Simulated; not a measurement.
# C3H8AlF: single points with varied inputs

How do the results and run time of C3H8AlF respond when the settings are drawn wide?

Program: an electronic-structure code, Gaussian basis. Level of theory: the settings change from run to run. These are calculated values, not measurements.

### Step 1. The relaxed structure

The structure was relaxed beforehand with PBE0-D4 in a triple-zeta def2 set.

13 atoms, charge 0, spin multiplicity 1.

Atoms are counted from 1 here; the program's logs count them from 0.

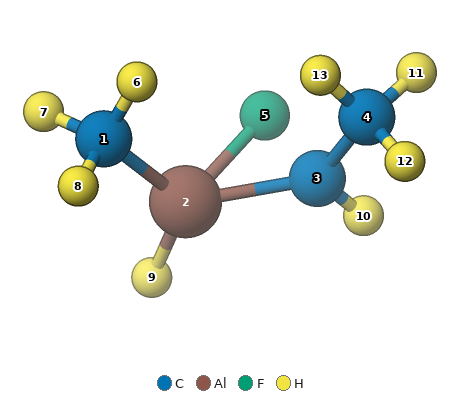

The geometry (carbon blue, aluminium brown, fluorine teal, hydrogen yellow); atoms are numbered from 1 in the order of the file.

### Step 2. PBE/cc-pVTZ-DK

Options: density fitting with cc-pVTZ-jkfit, D3(BJ) with three-body dispersion.

Contents of in.yaml:

```yaml
crystal:
  periodic: [false, false, false]
  atoms:
    - {symbol: C, position_ang: [-1.944211, -0.535478, -0.654217]}
    - {symbol: Al, position_ang: [-0.074202, -1.084246, -0.719474]}
    - {symbol: C, position_ang: [1.259799, -0.067798, 0.290198]}
    - {symbol: C, position_ang: [1.034781, 1.117977, 1.159630]}
    - {symbol: F, position_ang: [1.081028, 0.406273, -1.199237]}
    - {symbol: H, position_ang: [-2.079815, 0.462487, -0.228983]}
    - {symbol: H, position_ang: [-2.393171, -0.534493, -1.652212]}
    - {symbol: H, position_ang: [-2.532667, -1.232349, -0.047659]}
    - {symbol: H, position_ang: [0.423524, -2.391098, -1.468429]}
    - {symbol: H, position_ang: [2.298970, -0.396754, 0.290647]}
    - {symbol: H, position_ang: [1.740334, 1.931265, 0.963707]}
    - {symbol: H, position_ang: [1.190194, 0.787396, 2.192605]}
    - {symbol: H, position_ang: [0.015836, 1.502217, 1.088325]}
basis:
  gaussian: {orbitals: cc-pVTZ-DK, fitting: {mean_field: cc-pVTZ-jkfit}}
hamiltonian: {xc: {name: PBE}, dispersion: d3bjatm}
```

Started as:

```
$ dft run in.yaml --threads 4 --pin off --events-out ev --progress --plain --max-ram 10444MiB
```

Standard output:

```text
Functional definition: PBE
  name "PBE"
  cite "Perdew, Burke & Ernzerhof, Phys. Rev. Lett. 77, 3865 (1996) doi:10.1103/PhysRevLett.77.3865"
  parent pbe
  parameter kappa = 0.804
  parameter beta = 0.06672455060314922
  exchange = pbe_x(kappa = kappa, mu = beta*pi^2/3)
  correlation = pbe_c(beta = beta)
677 factors; integrals over basis functions are off by at most 8.3e-1 eV
mean field evaluation 1: about -12544.8809 eV, gradient 8.7e1 eV
mean field evaluation 2: about -12517.6962 eV, gradient 1.2e2 eV
mean field evaluation 4: about -12561.8238 eV, gradient 1.5e1 eV
mean field evaluation 8: about -12562.2003 eV, gradient 3.3e-1 eV
mean field evaluation 16: about -12562.2005 eV, gradient 3.5e-5 eV
mean field -12562.20051997 eV, -461.6523541436 hartree, gradient 3.5e-5 eV, S^2 0.000000; 0 other end points of the search recorded, 0 dependent functions left out
reference -12562.20057134 eV, -461.6523560313 hartree; 24, 24 occupied and 242, 242 virtual orbitals, 677 factors
Total energy: -12562.43171393 eV, -461.6608503648 hartree
Relativity: scalar
```

It took 1.6 s on 4 threads, shared host; peak memory 0.39 GiB.

### Step 3. r2SCAN0/ANO-RCC-VTZP

Set apart from the defaults: charge +1, multiplicity 2, atoms shaken by 0.15 Å, D3(BJ) dispersion.

Contents of in.yaml:

```yaml
crystal:
  periodic: [false, false, false]
  atoms:
    - {symbol: C, position_ang: [-1.842296, -0.589588, -0.785622]}
    - {symbol: Al, position_ang: [-0.143646, -0.974616, -0.790316]}
    - {symbol: C, position_ang: [1.573557, -0.043206, 0.346737]}
    - {symbol: C, position_ang: [0.941580, 1.206948, 1.254233]}
    - {symbol: F, position_ang: [1.163932, 0.404360, -1.191535]}
    - {symbol: H, position_ang: [-2.002581, 0.280737, -0.021425]}
    - {symbol: H, position_ang: [-2.357175, -0.541598, -1.675007]}
    - {symbol: H, position_ang: [-2.388243, -1.075502, 0.210666]}
    - {symbol: H, position_ang: [0.482605, -2.486181, -1.417400]}
    - {symbol: H, position_ang: [2.589084, -0.680580, 0.334097]}
    - {symbol: H, position_ang: [1.914262, 1.932812, 1.068835]}
    - {symbol: H, position_ang: [1.108869, 0.776774, 2.151056]}
    - {symbol: H, position_ang: [-0.273400, 1.617931, 1.079454]}
basis:
  gaussian: {orbitals: ANO-RCC-VTZP}
total_charge: 1
magnetization: {spin_polarized: true, initial_magnetization: 1}
hamiltonian: {xc: {name: r2SCAN0}, dispersion: d3bj}
```

Launched as before.

Standard output, shortened:

```text
Warning: the engine holds no damping parameters fitted to this dispersion correction and functional, so the run takes those fitted to r2scan0 beside the three-body term, which d3bj leaves out (hamiltonian.dispersion, under Limitations)
Functional definition: r2SCAN0
  name "r2SCAN0"
  cite "Bursch, Neugebauer, Ehlert & Grimme, J. Chem. Phys. 156, 134105 (2022) doi:10.1063/5.0086040"
  cite "Furness, Kaplan, Ning, Perdew & Sun, J. Phys. Chem. Lett. 11, 8208 (2020) doi:10.1021/acs.jpclett.0c02405"
  cite "Furness, Kaplan, Ning, Perdew & Sun, J. Phys. Chem. Lett. 11, 9248 (2020) doi:10.1021/acs.jpclett.0c03077"
  parent r2scan
[...]
1749 factors; their error is unknown
[...]
mean field -12556.28710695 eV, -461.4350402234 hartree, gradient 7.5e-5 eV, S^2 0.763646; 0 other end points of the search recorded, 0 dependent functions left out
reference -12556.28712438 eV, -461.4350408639 hartree; 24, 23 occupied and 242, 243 virtual orbitals, 1749 factors
Total energy: -12556.36507296 eV, -461.4379054213 hartree
Relativity: scalar
```

Wall time 10 s (4 threads, shared host); peak memory 1.3 GiB.

⟨S²⟩ 0.764.

### Step 4. PBE/cc-pVDZ

This run has density fitting with cc-pVTZ-jkfit, D4 dispersion.

Contents of in.yaml:

```yaml
crystal:
  periodic: [false, false, false]
  atoms:
    - {symbol: C, position_ang: [-1.944211, -0.535478, -0.654217]}
    - {symbol: Al, position_ang: [-0.074202, -1.084246, -0.719474]}
    - {symbol: C, position_ang: [1.259799, -0.067798, 0.290198]}
    - {symbol: C, position_ang: [1.034781, 1.117977, 1.159630]}
    - {symbol: F, position_ang: [1.081028, 0.406273, -1.199237]}
    - {symbol: H, position_ang: [-2.079815, 0.462487, -0.228983]}
    - {symbol: H, position_ang: [-2.393171, -0.534493, -1.652212]}
    - {symbol: H, position_ang: [-2.532667, -1.232349, -0.047659]}
    - {symbol: H, position_ang: [0.423524, -2.391098, -1.468429]}
    - {symbol: H, position_ang: [2.298970, -0.396754, 0.290647]}
    - {symbol: H, position_ang: [1.740334, 1.931265, 0.963707]}
    - {symbol: H, position_ang: [1.190194, 0.787396, 2.192605]}
    - {symbol: H, position_ang: [0.015836, 1.502217, 1.088325]}
basis:
  gaussian: {orbitals: cc-pVDZ, fitting: {mean_field: cc-pVTZ-jkfit}}
hamiltonian: {xc: {name: PBE}, dispersion: d4}
output: {forces: true}
```

Launched as before.

Standard output, shortened:

```text
Functional definition: PBE
  name "PBE"
  cite "Perdew, Burke & Ernzerhof, Phys. Rev. Lett. 77, 3865 (1996) doi:10.1103/PhysRevLett.77.3865"
  parent pbe
[...]
677 factors; integrals over basis functions are off by at most 1.5e-1 eV
[...]
mean field -12544.03963949 eV, -460.9849540958 hartree, gradient 2.6e-5 eV, S^2 0.000000; 0 other end points of the search recorded, 0 dependent functions left out
[...]
reference -12544.03968397 eV, -460.9849557303 hartree; 24, 24 occupied and 90, 90 virtual orbitals, 677 factors
Total energy: -12544.26687894 eV, -460.9933049915 hartree
Atom 0 at    -1.944211    -0.535478    -0.654217 Å, force     0.259077    -0.032449    -0.033579 eV/Å
Atom 1 at    -0.074202    -1.084246    -0.719474 Å, force    -0.342250    -0.483648     0.080877 eV/Å
Atom 2 at     1.259799    -0.067798     0.290198 Å, force    -0.146574    -0.049910     0.399423 eV/Å
Atom 3 at     1.034781     1.117977     1.159630 Å, force     0.014275    -0.176378    -0.172586 eV/Å
Atom 4 at     1.081028     0.406273    -1.199237 Å, force     0.217614     0.505316    -0.620733 eV/Å
Atom 5 at    -2.079815     0.462487    -0.228983 Å, force    -0.073029     0.508321     0.225741 eV/Å
Atom 6 at    -2.393171    -0.534493    -1.652212 Å, force    -0.231243    -0.002692    -0.502764 eV/Å
Atom 7 at    -2.532667    -1.232349    -0.047659 Å, force    -0.286594    -0.354769     0.304178 eV/Å
Atom 8 at     0.423524    -2.391098    -1.468429 Å, force     0.101514    -0.201899    -0.135347 eV/Å
Atom 9 at     2.298970    -0.396754     0.290647 Å, force     0.582815    -0.203467     0.024751 eV/Å
Atom 10 at     1.740334     1.931265     0.963707 Å, force     0.357157     0.426152    -0.077455 eV/Å
Atom 11 at     1.190194     0.787396     2.192605 Å, force     0.072580    -0.139270     0.515313 eV/Å
Atom 12 at     0.015836     1.502217     1.088325 Å, force    -0.525341     0.204695    -0.007818 eV/Å
Dipole moment:     0.074638     0.196431     0.354405 e Å
```

Run time: 0.55 s. Hardware: 4 threads, shared host.

Largest force 0.829 eV/Å, dipole 1.98 D.

### Step 5. HF/aug-cc-pVTZ

in.yaml: that of step 4 with these lines changed.

```diff
@@ -17,4 +17,4 @@
 basis:
-  gaussian: {orbitals: cc-pVDZ, fitting: {mean_field: cc-pVTZ-jkfit}}
-hamiltonian: {xc: {name: PBE}, dispersion: d4}
+  gaussian: {orbitals: aug-cc-pVTZ}
+hamiltonian: {xc: {name: HF}}
 output: {forces: true}
```

Same command.

Standard output, shortened:

```text
Functional definition: HF
  name "HF"
  cite "Fock, Z. Phys. 61, 126 (1930) doi:10.1007/BF01340294"
  parent pbe
[...]
1889 factors; their error is unknown
[...]
mean field -12509.02625409 eV, -459.6982359153 hartree, gradient 1.3e-5 eV, S^2 0.000000; 0 other end points of the search recorded, 0 dependent functions left out
[...]
reference -12509.02625409 eV, -459.6982359153 hartree; 24, 24 occupied and 394, 394 virtual orbitals, 1889 factors
Total energy: -12509.02625409 eV, -459.6982359153 hartree
Atom 0 at    -1.944211    -0.535478    -0.654217 Å, force    -0.442890     0.070124     0.033149 eV/Å
Atom 1 at    -0.074202    -1.084246    -0.719474 Å, force     0.290313     0.103965    -0.252092 eV/Å
Atom 2 at     1.259799    -0.067798     0.290198 Å, force     0.522472    -0.369234    -0.017653 eV/Å
Atom 3 at     1.034781     1.117977     1.159630 Å, force    -0.051587     0.499354     0.403443 eV/Å
Atom 4 at     1.081028     0.406273    -1.199237 Å, force    -0.136021    -0.151790     0.074045 eV/Å
Atom 5 at    -2.079815     0.462487    -0.228983 Å, force     0.017273    -0.253798    -0.115366 eV/Å
Atom 6 at    -2.393171    -0.534493    -1.652212 Å, force     0.104762     0.005331     0.240779 eV/Å
Atom 7 at    -2.532667    -1.232349    -0.047659 Å, force     0.108981     0.173539    -0.140848 eV/Å
Atom 8 at     0.423524    -2.391098    -1.468429 Å, force    -0.035674     0.023486     0.061985 eV/Å
Atom 9 at     2.298970    -0.396754     0.290647 Å, force    -0.434414     0.169217    -0.023339 eV/Å
Atom 10 at     1.740334     1.931265     0.963707 Å, force    -0.242220    -0.259009     0.029235 eV/Å
Atom 11 at     1.190194     0.787396     2.192605 Å, force    -0.043665     0.080836    -0.294081 eV/Å
Atom 12 at     0.015836     1.502217     1.088325 Å, force     0.342669    -0.092022     0.000743 eV/Å
Dipole moment:     0.094967     0.117034     0.441217 e Å
```

Wall time 6.5 s (4 threads, shared host); peak memory 2.1 GiB.

Largest force 0.644 eV/Å, dipole 2.24 D.

### Step 6. revPBE/aug-cc-pVDZ

Set apart from the defaults: atoms shaken by 0.15 Å, finite nuclei, D3(BJ) dispersion.

Contents of in.yaml:

```yaml
crystal:
  periodic: [false, false, false]
  atoms:
    - {symbol: C, position_ang: [-2.061915, -0.491901, -0.294908]}
    - {symbol: Al, position_ang: [0.191579, -1.084803, -0.779022]}
    - {symbol: C, position_ang: [1.425485, -0.246218, 0.342156]}
    - {symbol: C, position_ang: [0.872854, 1.100223, 1.099444]}
    - {symbol: F, position_ang: [1.075856, 0.572792, -0.901470]}
    - {symbol: H, position_ang: [-1.948601, 0.473842, -0.034803]}
    - {symbol: H, position_ang: [-2.174218, -0.820470, -1.674046]}
    - {symbol: H, position_ang: [-2.467415, -1.134095, -0.179600]}
    - {symbol: H, position_ang: [0.355445, -2.054987, -1.698438]}
    - {symbol: H, position_ang: [2.212442, -0.319238, 0.314068]}
    - {symbol: H, position_ang: [1.907103, 2.018746, 0.989526]}
    - {symbol: H, position_ang: [1.078437, 1.063572, 2.266895]}
    - {symbol: H, position_ang: [0.031807, 1.692683, 1.174591]}
basis:
  gaussian: {orbitals: aug-cc-pVDZ, nuclear_model: gaussian}
hamiltonian: {xc: {name: revPBE}, dispersion: d3bj}
```

The command is unchanged.

Standard output:

```text
Functional definition: revPBE
  name "revPBE"
  cite "Zhang & Yang, Phys. Rev. Lett. 80, 890 (1998) doi:10.1103/PhysRevLett.80.890"
  cite "Perdew, Burke & Ernzerhof, Phys. Rev. Lett. 77, 3865 (1996) doi:10.1103/PhysRevLett.77.3865"
  parameter kappa = 1.245
  parameter beta = 0.06672455060314922
  exchange = pbe_x(kappa = kappa, mu = beta*pi^2/3)
  correlation = pbe_c(beta = beta)
1728 factors; their error is unknown
mean field evaluation 1: about -12514.4296 eV, gradient 9.7e1 eV
mean field evaluation 2: about -12441.9741 eV, gradient 1.6e2 eV
mean field evaluation 4: about -12538.7072 eV, gradient 1.9e1 eV
mean field evaluation 8: about -12539.7320 eV, gradient 2.2e-1 eV
mean field evaluation 16: about -12539.6696 eV, gradient 7.7e-4 eV
mean field -12539.66955567 eV, -460.8243564775 hartree, gradient 2.9e-5 eV, S^2 0.000000; 0 other end points of the search recorded, 0 dependent functions left out
reference -12539.66972552 eV, -460.8243627193 hartree; 24, 24 occupied and 167, 167 virtual orbitals, 1728 factors
Total energy: -12540.28368419 eV, -460.8469252845 hartree
```

It took 1.6 s on 4 threads, shared host; peak memory 0.28 GiB.

(Continued in part 2 of 2.)
